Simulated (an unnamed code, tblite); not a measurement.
# The cluster WO₂−: spin-state energies by level

Is the doublet the ground state of the cluster WO₂−? Other spin states are computed and compared level by level.

Computed with the unnamed code, Gaussian basis. Level: as each input shows.

Levels to be run: quartet, relaxed (GFN1-xTB, GFN2-xTB, PBE0-D4/def2-TZVPD, PBE-D4/def2-TZVPD, r2SCAN-D4/def2-TZVPD, B3LYP-D4/def2-TZVPD, BHLYP-D4/def2-TZVPD, LDA/def2-TZVPD, BLYP-D4/def2-TZVPD, HF/def2-TZVPD, CCSD(T)/def2-TZVPPD, MP2/def2-TZVPD, RPA/def2-TZVPD); the doublet's energies come from earlier runs.

1 further run of the same task is left out (for a known fault of the program). Runs told in other sessions of the task aren't counted.

### Step 1. The relaxed structure

The doublet was relaxed beforehand with PBE0-D4/def2-TZVPD. At that level it is the lowest of the isomers that a small search found.

3 atoms, charge -1, spin multiplicity 2.

Atoms are counted from 1 here; the program's logs count them from 0.

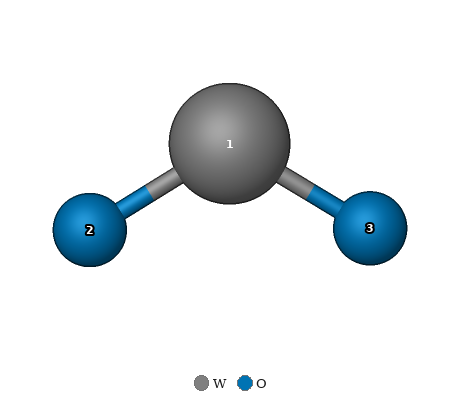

The structure; tungsten grey, oxygen blue; atoms are numbered from 1 in the order of the file.

W takes a core potential in the def2 sets. No spin-orbit coupling is included. The ion is computed in the gas phase, without counter-ions or solvent.

### Step 2. Relaxing the quartet

Input file in.yaml:

```yaml
crystal:
  periodic: [false, false, false]
  atoms:
    - {symbol: W, position_ang: [-0.353300, 0.485390, -0.018811]}
    - {symbol: O, position_ang: [-1.016813, -1.108704, 0.078396]}
    - {symbol: O, position_ang: [1.370113, 0.623324, -0.059585]}
basis:
  gaussian: {orbitals: def2-TZVPD}
total_charge: -1
magnetization: {spin_polarized: true, initial_magnetization: 3}
hamiltonian: {xc: pbe0, dispersion: d4}
scf: {lower_state_search: "off"}
output: {orbitals: {seedname: orbitals}}
relax: {f_tol: 0.02, max_steps: 100}
```

On the command line:

```bash
> dft run in.yaml --threads 4 --pin off --events-out ev --progress --plain --max-ram 3916MiB
```

Log, cut to the lines that bear on the results:

```text
Functional definition: PBE0
  name "PBE0"
  cite "Adamo & Barone, J. Chem. Phys. 110, 6158 (1999) doi:10.1063/1.478522"
  cite "Perdew, Burke & Ernzerhof, Phys. Rev. Lett. 77, 3865 (1996) doi:10.1103/PhysRevLett.77.3865"
  parent pbe
[...]
784 factors; their error is unknown
[...]
mean field -5918.88166980 eV, -217.5148894029 hartree, gradient 7.8e-6 eV, S^2 3.768647; 0 other end points of the search recorded, 0 dependent functions left out
[...]
reference -5918.88170549 eV, -217.5148907147 hartree; 17, 14 occupied and 106, 109 virtual orbitals, 784 factors
relax step   1: F+E_penalty+E_count = -5918.93726661 eV  Δ(F+E_penalty+E_count) = +0.000e0 eV  max|allowed force component| = 9.192e-1 eV/Å  Δτ_max = 0.0000 Å  (18 SCF iters, accepted)
[...]
relax step   4: F+E_penalty+E_count = -5919.06467249 eV  Δ(F+E_penalty+E_count) = -1.214e-2 eV  max|allowed force component| = 7.277e-2 eV/Å  Δτ_max = 0.0296 Å  (29 SCF iters, accepted)
[...]
relax step   5: F+E_penalty+E_count = -5919.06595444 eV  Δ(F+E_penalty+E_count) = -1.282e-3 eV  max|allowed force component| = 7.130e-3 eV/Å  Δτ_max = 0.0123 Å  (23 SCF iters, accepted)
Total energy: -5919.06598987 eV, -217.5216630406 hartree
Atom 0 at    -0.293014     0.402565    -0.015601 Å, force     0.005189    -0.007130     0.000276 eV/Å
Atom 1 at    -1.141714    -1.136051     0.082269 Å, force    -0.001193     0.004582    -0.000219 eV/Å
Atom 2 at     1.434728     0.733496    -0.066668 Å, force    -0.003997     0.002547    -0.000057 eV/Å
Dipole moment:    -0.155467     0.213592    -0.008278 e Å
Checks for a lower state left out: stability, starts, cluster_reference, orbital_swaps, neighbouring_geometries, increment
```

It took 6.5 s on 4 threads of Arm Neoverse V1, shared host.

Along the way: (the energy doesn't fall at every step)

| step | energy from step 1 (eV) | largest force component (eV/Å) |
| --- | --- | --- |
| 1 | 0.0000 | 0.9192 |
| 2 | -0.1153 | 0.2541 |
| 3 | -0.1104 | 0.9243 |
| 4 | -0.1274 | 0.0728 |
| 5 | -0.1287 | 0.0071 |

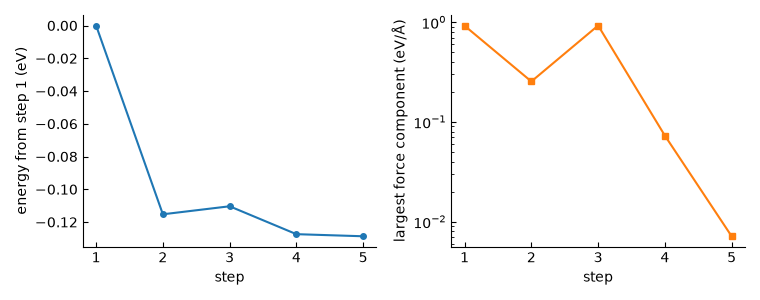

Energy and largest force along the relaxation.

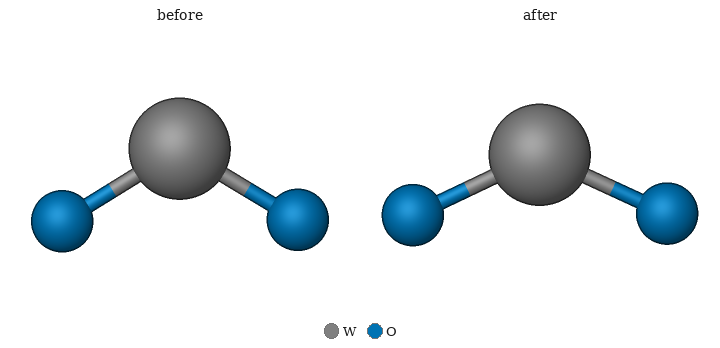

Before and after, at one scale.

Distances of close pairs at the start and the end, largest changes first:

| bond | before (Å) | after (Å) | change (Å) |
| --- | --- | --- | --- |
| W1–O3 | 1.729 | 1.760 | +0.030 |
| W1–O2 | 1.729 | 1.760 | +0.030 |

### Step 3. Quartet, GFN1-xTB

Tight binding, by tblite at 300 K electronic temperature and without a spin-polarisation term:

```python
tblite.interface.Calculator('GFN1-xTB', numbers, positions, charge=-1, uhf=3).singlepoint()
```

Energy -319.9852 eV.

### Step 4. Quartet, GFN2-xTB

Tight binding, by tblite at 300 K electronic temperature and without a spin-polarisation term:

```python
tblite.interface.Calculator('GFN2-xTB', numbers, positions, charge=-1, uhf=3).singlepoint()
```

Energy -290.2126 eV.

### Step 5. Quartet, PBE0-D4/def2-TZVPD

start.molden holds the orbitals of an earlier run on this state, given as this run's starting guess.

Input file in.yaml:

```yaml
crystal:
  periodic: [false, false, false]
  atoms:
    - {symbol: W, position_ang: [-0.293014, 0.402565, -0.015601]}
    - {symbol: O, position_ang: [-1.141714, -1.136051, 0.082269]}
    - {symbol: O, position_ang: [1.434728, 0.733496, -0.066668]}
basis:
  gaussian: {orbitals: def2-TZVPD, initial_orbitals: start.molden}
total_charge: -1
magnetization: {spin_polarized: true, initial_magnetization: 3}
hamiltonian: {xc: pbe0, dispersion: d4}
output: {orbitals: {seedname: orbitals}}
```

The command is unchanged.

Log:

```text
Functional definition: PBE0
  name "PBE0"
  cite "Adamo & Barone, J. Chem. Phys. 110, 6158 (1999) doi:10.1063/1.478522"
  cite "Perdew, Burke & Ernzerhof, Phys. Rev. Lett. 77, 3865 (1996) doi:10.1103/PhysRevLett.77.3865"
  parent pbe
  parameter a = 0.25
  parameter kappa = 0.804
  parameter beta = 0.06672455060314922
  exchange = (1 - a)*pbe_x(kappa = kappa, mu = beta*pi^2/3) + a*exact_x
  correlation = pbe_c(beta = beta)
784 factors; their error is unknown
mean field evaluation 1: about -5918.9812 eV, gradient 8.7e-2 eV
mean field evaluation 2: about -5919.0118 eV, gradient 2.0e-4 eV
mean field evaluation 4: about -5919.0118 eV, gradient 2.0e-5 eV
mean field evaluation 8: about -5918.9518 eV, gradient 1.3e0 eV
mean field evaluation 16: about -5919.0118 eV, gradient 7.7e-3 eV
mean field -5919.01176739 eV, -217.5196704013 hartree, gradient 2.0e-5 eV, S^2 3.772795; 1 other end points of the search recorded, 0 dependent functions left out
reference -5919.01180282 eV, -217.5196717033 hartree; 17, 14 occupied and 106, 109 virtual orbitals, 784 factors
Total energy: -5919.06598987 eV, -217.5216630406 hartree
```

It took 1.8 s on 4 threads of Arm Neoverse V1, shared host.

HOMO -0.30 eV, LUMO 2.40 eV (over both spins); ⟨S²⟩ 3.773 (pure: 3.75).

### Step 6. Quartet, PBE-D4/def2-TZVPD

Changes to in.yaml since step 5:

```diff
@@ -10,3 +10,4 @@
 magnetization: {spin_polarized: true, initial_magnetization: 3}
-hamiltonian: {xc: pbe0, dispersion: d4}
+hamiltonian: {xc: pbe, dispersion: d4}
+scf: {omitted_lower_state_checks: [starts]}
 output: {orbitals: {seedname: orbitals}}
```

The command is unchanged.

Log:

```text
Functional definition: PBE
  name "PBE"
  cite "Perdew, Burke & Ernzerhof, Phys. Rev. Lett. 77, 3865 (1996) doi:10.1103/PhysRevLett.77.3865"
  parent pbe
  parameter kappa = 0.804
  parameter beta = 0.06672455060314922
  exchange = pbe_x(kappa = kappa, mu = beta*pi^2/3)
  correlation = pbe_c(beta = beta)
these checks for a lower state are left out or cut short: starts
714 factors; their error is unknown
mean field evaluation 1: about -5920.8975 eV, gradient 5.9e0 eV
mean field evaluation 2: about -5921.0190 eV, gradient 1.5e-1 eV
mean field evaluation 4: about -5921.0144 eV, gradient 1.3e-3 eV
mean field evaluation 8: about -5921.0144 eV, gradient 1.9e-5 eV
mean field -5921.01436829 eV, -217.5932646268 hartree, gradient 1.9e-5 eV, S^2 3.766931; 0 other end points of the search recorded, 0 dependent functions left out
reference -5921.01441381 eV, -217.5932662999 hartree; 17, 14 occupied and 106, 109 virtual orbitals, 714 factors
Total energy: -5921.07887152 eV, -217.5956350769 hartree
Checks for a lower state left out: starts
```

Wall time 1.4 s (4 threads of Arm Neoverse V1, shared host).

From the report: HOMO 0.89 eV, LUMO 1.48 eV (over both spins); ⟨S²⟩ 3.767 (pure: 3.75). Doubts: highest occupied level lies above zero.

### Step 7. Quartet, r2SCAN-D4/def2-TZVPD

Changes to in.yaml since step 6:

```diff
@@ -10,3 +10,3 @@
 magnetization: {spin_polarized: true, initial_magnetization: 3}
-hamiltonian: {xc: pbe, dispersion: d4}
+hamiltonian: {xc: r2scan, dispersion: d4}
 scf: {omitted_lower_state_checks: [starts]}
```

Same command.

Log:

```text
Functional definition: r2SCAN
  name "r2SCAN"
  cite "Furness, Kaplan, Ning, Perdew & Sun, J. Phys. Chem. Lett. 11, 8208 (2020) doi:10.1021/acs.jpclett.0c02405"
  cite "Furness, Kaplan, Ning, Perdew & Sun, J. Phys. Chem. Lett. 11, 9248 (2020) doi:10.1021/acs.jpclett.0c03077"
  parent r2scan
  parameter k0 = 0.174
  parameter k1 = 0.065
  parameter a1 = 4.9479
  exchange = r2scan_x(k0 = k0, k1 = k1, a1 = a1)
  correlation = r2scan_c
these checks for a lower state are left out or cut short: starts
714 factors; their error is unknown
mean field evaluation 1: about -5922.9736 eV, gradient 3.1e0 eV
mean field evaluation 2: about -5923.0131 eV, gradient 4.5e-2 eV
mean field evaluation 4: about -5923.0089 eV, gradient 1.6e-4 eV
mean field evaluation 8: about -5923.0089 eV, gradient 2.5e-5 eV
mean field -5923.00885510 eV, -217.6665606652 hartree, gradient 2.5e-5 eV, S^2 3.776129; 0 other end points of the search recorded, 0 dependent functions left out
reference -5923.00888566 eV, -217.6665617883 hartree; 17, 14 occupied and 106, 109 virtual orbitals, 714 factors
Total energy: -5923.02227207 eV, -217.6670537300 hartree
Checks for a lower state left out: starts
```

Wall time 3.5 s (4 threads of Arm Neoverse V1, shared host).

From the report: HOMO 0.63 eV, LUMO 2.10 eV (over both spins); ⟨S²⟩ 3.776 (pure: 3.75). Doubts: highest occupied level lies above zero.

### Step 8. Quartet, B3LYP-D4/def2-TZVPD

Changes to in.yaml since step 7:

```diff
@@ -10,3 +10,3 @@
 magnetization: {spin_polarized: true, initial_magnetization: 3}
-hamiltonian: {xc: r2scan, dispersion: d4}
+hamiltonian: {xc: {name: B3LYP}, dispersion: d4}
 scf: {omitted_lower_state_checks: [starts]}
```

Same command.

Log, cut to the lines that bear on the results:

```text
Functional definition: B3LYP
  name "B3LYP"
  cite "Stephens, Devlin, Chabalowski & Frisch, J. Phys. Chem. 98, 11623 (1994) doi:10.1021/j100096a001"
  cite "Becke, Phys. Rev. A 38, 3098 (1988) doi:10.1103/PhysRevA.38.3098"
  cite "Lee, Yang & Parr, Phys. Rev. B 37, 785 (1988) doi:10.1103/PhysRevB.37.785"
  cite "Vosko, Wilk & Nusair, Can. J. Phys. 58, 1200 (1980) doi:10.1139/p80-159"
[...]
774 factors; their error is unknown
[...]
mean field -5924.30123142 eV, -217.7140546191 hartree, gradient 1.4e-5 eV, S^2 3.762535; 0 other end points of the search recorded, 0 dependent functions left out
reference -5924.30143468 eV, -217.7140620888 hartree; 17, 14 occupied and 106, 109 virtual orbitals, 774 factors
Total energy: -5924.40801270 eV, -217.7179787588 hartree
Checks for a lower state left out: starts
```

It took 1.9 s on 4 threads of Arm Neoverse V1, shared host.

From the report: HOMO -0.01 eV, LUMO 1.83 eV (over both spins); ⟨S²⟩ 3.763 (pure: 3.75).

### Step 9. Quartet, BHLYP-D4/def2-TZVPD

Changes to in.yaml since step 8:

```diff
@@ -10,3 +10,3 @@
 magnetization: {spin_polarized: true, initial_magnetization: 3}
-hamiltonian: {xc: {name: B3LYP}, dispersion: d4}
+hamiltonian: {xc: {name: BHLYP}, dispersion: d4}
 scf: {omitted_lower_state_checks: [starts]}
```

Same command.

Log:

```text
Functional definition: BHLYP
  name "BHLYP"
  cite "Becke, J. Chem. Phys. 98, 1372 (1993) doi:10.1063/1.464304"
  cite "Becke, Phys. Rev. A 38, 3098 (1988) doi:10.1103/PhysRevA.38.3098"
  cite "Lee, Yang & Parr, Phys. Rev. B 37, 785 (1988) doi:10.1103/PhysRevB.37.785"
  parameter a = 0.5
  exchange = (1 - a)*b88_x + a*exact_x
  correlation = lyp_c
these checks for a lower state are left out or cut short: starts
889 factors; their error is unknown
mean field evaluation 1: about -5917.4209 eV, gradient 5.2e0 eV
mean field evaluation 2: about -5917.5193 eV, gradient 1.7e-1 eV
mean field evaluation 4: about -5917.5868 eV, gradient 1.4e-3 eV
mean field evaluation 8: about -5917.5868 eV, gradient 1.3e-5 eV
mean field -5917.58677146 eV, -217.4673027668 hartree, gradient 1.3e-5 eV, S^2 3.766377; 0 other end points of the search recorded, 0 dependent functions left out
reference -5917.58690921 eV, -217.4673078290 hartree; 17, 14 occupied and 106, 109 virtual orbitals, 889 factors
Total energy: -5917.68367877 eV, -217.4708640448 hartree
Checks for a lower state left out: starts
```

Run time: 1.9 s. Hardware: 4 threads of Arm Neoverse V1, shared host.

From the report: HOMO -1.33 eV, LUMO 2.75 eV (over both spins); ⟨S²⟩ 3.766 (pure: 3.75).

(Continued in part 2 of 2.)
